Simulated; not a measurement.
**Nb₃Au₂: single-point calculation**

The run: single-point calculation of Nb₃Au₂ (P1, 5 atoms in the cell). Method and program: DFT PBE, scalar-relativistic, plane waves, PAW, no spin polarisation.

The structure derives from an entry of the Crystallography Open Database. Figures and captions count atoms from 1; the log counts them from 0 in places.

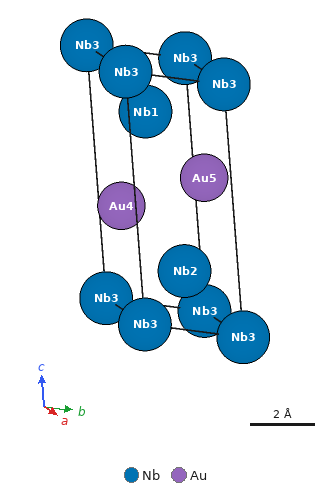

*The structure (spheres-only view of the cell of the calculation, seen slightly off an axis; atoms are numbered from 1 in the order of the input). An atom can appear more than once, as a periodic image.*

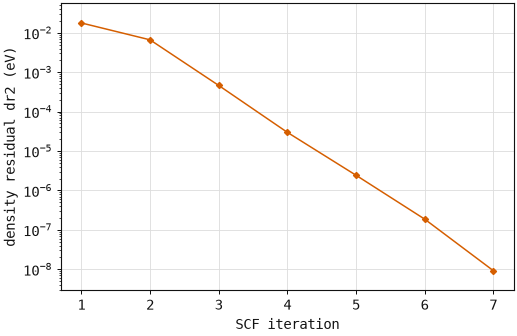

*Convergence of the self-consistent field: density residual dr2 against the SCF iteration.*

The residual falls at every step.

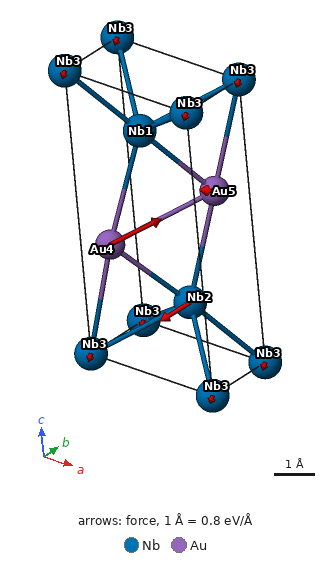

*Forces on the atoms as red arrows (ball-and-stick view of the cell of the calculation, seen slightly off an axis; atoms are numbered from 1 in the order of the input); the smallest are left out.*

The largest act on Au4 (1.21 eV/Å); Nb2 (0.75 eV/Å); Au5 (0.37 eV/Å). The geometry is not a stationary point of this energy.

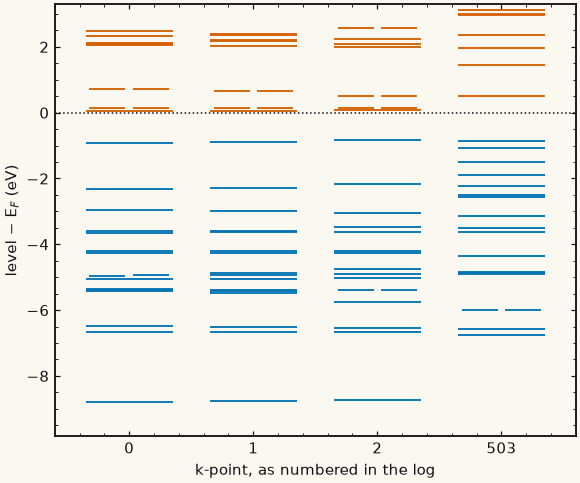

*Kohn–Sham levels near the Fermi level (dotted) at the few k-points that the log prints; levels within 0.02 eV of each other stand side by side.*

The system is metallic on the full mesh.

The input and output of the run follow.

Input file:
```yaml
crystal:
  lattice:
    - [0.0, -3.38, 0.0]
    - [3.38, 0.0, 0.0]
    - [-1.69, 1.69, 7.59]
  atoms:
    - { symbol: Nb, position: [0.4, 0.4, 0.8] }
    - { symbol: Nb, position: [0.6, 0.6, 0.2] }
    - { symbol: Nb, position: [0.0, 0.0, 0.0] }
    - { symbol: Au, position: [0.1708490077, 0.1643907288, 0.3914435331] }
    - { symbol: Au, position: [0.8, 0.8, 0.6] }
basis:
  ecutwfc: 420
  fft_grid_basis: typed
kpoints:
  mp_grid: { grid: [10, 10, 10] }
hamiltonian:
  xc: pbe
  pseudopotentials: { kind: paw }
scf:
  occupations: { method: gaussian, width: 0.05 }
output:
  forces: true
  stress: true
  eigenvalues: true
  bader: true
  write_density: true
  volumetric_format: npy
```

Launched with:
```bash
dft run input.yaml --threads 2 --pin off --max-ram 4096MiB --backend cpu --events-out ev --progress --plain --runs-dir out
```

Output:
```
Engine: dft, aarch64-unknown-linux-gnu
Pseudopotentials: kind: paw
Pseudopotential: Nb, paw, valence charge 13, recommended cutoff 420 eV (normal), Nb.paw
Pseudopotential: Au, paw, valence charge 19, recommended cutoff 420 eV (normal), Au.paw
Functional definition: PBE
  parameter kappa = 0.804
  parameter beta = 0.06672455060314922
  exchange = pbe_x(kappa = kappa, mu = beta*pi^2/3)
  correlation = pbe_c(beta = beta)
Crystal: 5 atoms, lattice volume = 86.711 Å³
Basis set: ecut = 420 eV, 1701 PW (Γ), exchange–correlation on 48×48×108 points (8 copies of the dense FFT grid, shifted against one another)
Bands: 47, of which v1, the nominal top of the filled ones, is band 39 counted from 1 (38 counted from 0)
Symmetry: 1 space group operations
Space group: P1 (ITA 1), of the structure as read, at distance tolerance 4.4e-5 Å
k-points: 504 of 1000 (time reversal used)
Non-local potential: Nb, projectors of the file, l = 0: 3, l = 1: 2, l = 2: 2, l = 3: 1
Non-local potential: Au, projectors of the file, l = 0: 3, l = 1: 2, l = 2: 2, l = 3: 1
PAW form: soft (Blöchl's): semilocal exchange-correlation on the pseudo side does not see the compensation charge
PAW one-centre angular grid: Nb, 590 points (default); XC on 64 Gauss nodes
PAW one-centre angular grid: Au, 590 points (default); XC on 64 Gauss nodes
Initial density: superposition of atomic densities (neutral atoms: chi_scale 0, normalization atom), corrected by the library's trained network
Initial wavefunctions: pseudopotential atomic-orbital guess
Functional: x = pbe(κ = 0.804, μ = 0.2195149727645171), c = pbe(β = 0.06672455060314922)
SCF iter   1: F=—  HF=-39956.219640 eV  |F-HF|=—  |Δ(HF+E_count)|=         —  Δρ=4.87e-3  dr2=1.78e-2  ethr=1.77e-3  ⟨swp⟩=5.6  Hψ=72354  notcnv=0  defer=10
preconditioner: auto → Kerker (q_TF=auto, 2.675 Å⁻¹)  [metal: Δε(μ)=0.002 eV  Ē_g=6.007 eV  σ=0.050 eV  W_gap=0.03  n_scr=26 (ndim 8)  ℏωp=24.3 eV  f_vac=0.000  D(μ)=3.25/eV (n_scr^D=22)]
SCF iter   2: F=—  HF=-39956.222024 eV  |F-HF|=—  |Δ(HF+E_count)|=   2.38e-3  Δρ=2.75e-3  dr2=6.64e-3  ethr=2.31e-5  ⟨swp⟩=2.0  Hψ=35587  notcnv=0  defer=42
SCF iter   3: F=—  HF=-39956.221269 eV  |F-HF|=—  |Δ(HF+E_count)|=   7.55e-4  Δρ=3.78e-4  dr2=4.62e-4  ethr=8.63e-6  ⟨swp⟩=2.0  Hψ=25881  notcnv=0  defer=42
SCF iter   4: F=—  HF=-39956.221211 eV  |F-HF|=—  |Δ(HF+E_count)|=   5.79e-5  Δρ=8.91e-5  dr2=2.98e-5  ethr=6.00e-7  ⟨swp⟩=2.0  Hψ=26574  notcnv=0  defer=42
SCF iter   5: F=—  HF=-39956.221198 eV  |F-HF|=—  |Δ(HF+E_count)|=   1.30e-5  Δρ=2.77e-5  dr2=2.43e-6  ethr=3.87e-8  ⟨swp⟩=2.1  Hψ=27703  notcnv=0  defer=42
SCF iter   6: F=—  HF=-39956.221197 eV  |F-HF|=—  |Δ(HF+E_count)|=   2.83e-7  Δρ=8.40e-6  dr2=1.87e-7  ethr=3.16e-9  ⟨swp⟩=2.1  Hψ=30939  notcnv=0  defer=42
SCF iter   7: F=-39956.221197 eV  HF=-39956.221197 eV  |F-HF|=5.05e-9  |Δ(HF+E_count)|=   3.07e-8  Δρ=2.85e-6  dr2=9.21e-9  ethr=1.30e-10  ⟨swp⟩=7.8  Hψ=82586  notcnv=0
SCF 1 converged in 7 iterations: F = -39956.221197 eV  dr2 = 9.21e-9
  greatest PAW one-centre occupation: 1.000 electrons in one spin orbital (limit 2), on the Au atom at site 4 (counted from 0), in its partial waves of l = 0
SCF converged after 7 iterations
Free energy (F): -39956.221197 eV
Harris-Foulkes:  -39956.221197 eV  (|F-HF|=5.05e-9)
Internal energy: -39956.217070 eV  (E = F + TS)
E sigma→0 (E₀):  -39956.219134 eV
Entropy (-TS):   -0.004128 eV (-0.826 meV/atom)
Fermi energy:    19.686624 eV
--- Per-component energies (eV) ---
  E_band       = -626.126761
  E_kinetic    = 2396.087882
  E_local      = -6062.011422  (includes V_loc(G=0)·N_el)
  E_nonlocal   = 501.462003
  E_hartree    = 2387.281851
  E_xc         = -986.246136
  E_vxc        = -1194.226503  (∫ρ·V_xc dr)
  E_paw        = -28630.629456  (= ΣΔE_a)
  E_vpaw       = -1042.004704  (= ΣTr[D̂ρ^β])
  E_aug_tail   = 0.002835  (compensation charges beyond the density's cutoff)
  E_ewald      = -9562.164629
  E_smearing   = -0.004128  (= −TS)
  E_closure    = 0.000000  (closes the sum)
  Σ components = -39956.221197   (vs F -39956.221197, Δ=0.00e0)
--- Forces (eV/Å), atoms counted from 1 ---
  atom   1  Nb    -0.04912019     0.03927006     0.02479660
  atom   2  Nb    -0.47874636     0.38452554    -0.42370039
  atom   3  Nb    -0.01372718     0.01053669    -0.18747132
  atom   4  Au     0.83073781    -0.66880371     0.57151714
  atom   5  Au    -0.28914553     0.23447272     0.01489583
  max |Σ_I F_I| component: 3.79e-5 eV/Å
--- Stress (GPa, compression-positive) ---
        6.735516      -0.538257       0.181254
       -0.538257       6.849710      -0.141799
        0.181254      -0.141798       7.467954
  P = ⅓ Tr σ = 7.0177 GPa (70.177 kbar)
--- Band table (eV; the first three rows and the last of 504) ---
  k-point 0: bands = ["-86.5819", "-86.4998", "-38.0607", "-38.0028", "-37.9828", "-37.9533", "-37.8733", "-37.8722", "-35.2907", "-35.2267", "-34.5300", "-11.4894", "-11.4252", "-11.4234", "-11.3527", "-11.2279", "-11.2263", "-10.6514", "-10.3911", "-10.3904", "10.8895", "13.0222", "13.2048", "14.2714", "14.2974", "14.3345", "14.6425", "14.7366", "14.7439", "15.4100", "15.4834", "16.0350", "16.0816", "16.7189", "17.3699", "18.7737", "19.7424", "19.8177", "19.8232", "20.3971", "20.4136", "21.7307", "21.7864", "21.8069", "22.0164", "22.1692", "23.0270"]
  k-point 1: bands = ["-86.5819", "-86.4998", "-38.0607", "-38.0028", "-37.9828", "-37.9533", "-37.8733", "-37.8722", "-35.2905", "-35.2269", "-34.5300", "-11.4890", "-11.4251", "-11.4234", "-11.3529", "-11.2280", "-11.2264", "-10.6517", "-10.3910", "-10.3904", "10.9101", "13.0182", "13.1883", "14.1944", "14.2800", "14.3008", "14.6451", "14.7498", "14.8136", "15.4106", "15.4830", "16.0694", "16.1011", "16.6930", "17.4128", "18.7950", "19.7480", "19.8173", "19.8219", "20.3308", "20.3451", "21.7198", "21.8623", "21.8936", "22.0457", "22.0881", "23.1310"]
  k-point 2: bands = ["-86.5819", "-86.4998", "-38.0607", "-38.0028", "-37.9828", "-37.9533", "-37.8733", "-37.8722", "-35.2901", "-35.2273", "-34.5300", "-11.4878", "-11.4250", "-11.4233", "-11.3534", "-11.2281", "-11.2265", "-10.6525", "-10.3910", "-10.3904", "10.9668", "13.0080", "13.1463", "13.9348", "14.3010", "14.3034", "14.6483", "14.7719", "14.9244", "15.4120", "15.4817", "16.0704", "16.2222", "16.6262", "17.5337", "18.8487", "19.7612", "19.8186", "19.8194", "20.1870", "20.1971", "21.6942", "21.7697", "21.9220", "22.2498", "22.2600", "23.3280"]
  k-point 503: bands = ["-86.5811", "-86.4995", "-38.0471", "-38.0230", "-38.0053", "-37.9612", "-37.8797", "-37.8788", "-35.2274", "-35.2008", "-34.5387", "-11.7326", "-11.7314", "-11.4525", "-11.4101", "-11.4083", "-11.1821", "-10.7634", "-10.4419", "-10.4413", "12.9306", "13.1112", "13.6952", "13.7038", "14.7823", "14.8096", "14.8407", "15.3233", "16.0551", "16.1674", "16.5530", "17.1235", "17.1907", "17.4656", "17.7832", "18.1856", "18.6015", "18.8226", "20.1840", "21.1448", "21.6604", "22.0360", "22.6464", "22.6736", "22.8089", "23.2478", "23.3119"]
--- Bader charges: 5 sites ---
  site symbol  charge [e]  shift [e]
     0     Nb      0.6596     0.0001
     1     Nb      0.6895     0.0002
     2     Nb      0.1774     0.0000
     3     Au     -0.7688     0.0002
     4     Au     -0.7578     0.0001
  estimated error of the sums over rays = 5.9e-4 e
```

Summary:

| quantity | value |
| --- | --- |
| outcome | converged |
| space group (tolerance 0.01 Å) | P1 (1) |
| electrons treated | 77 |
| free energy | −39956.2212 eV |
| Fermi energy | 19.687 eV |
| gap on the k-point mesh | none (metallic) |
| pressure | 7.02 GPa |
| largest force (length of the vector) | 1.210 eV/Å |
| hardware | 2 threads of Arm Neoverse N1, 98 GiB of memory available, shared host |
| wall time | 2.7 min (CPU time 5.3 min) |
| peak memory | 1.4 GiB |

Remarks:

Spin–orbit coupling is left out, which matters for Au. The cell is under a pressure of 7.0 GPa at this level, so it is not at its equilibrium volume.
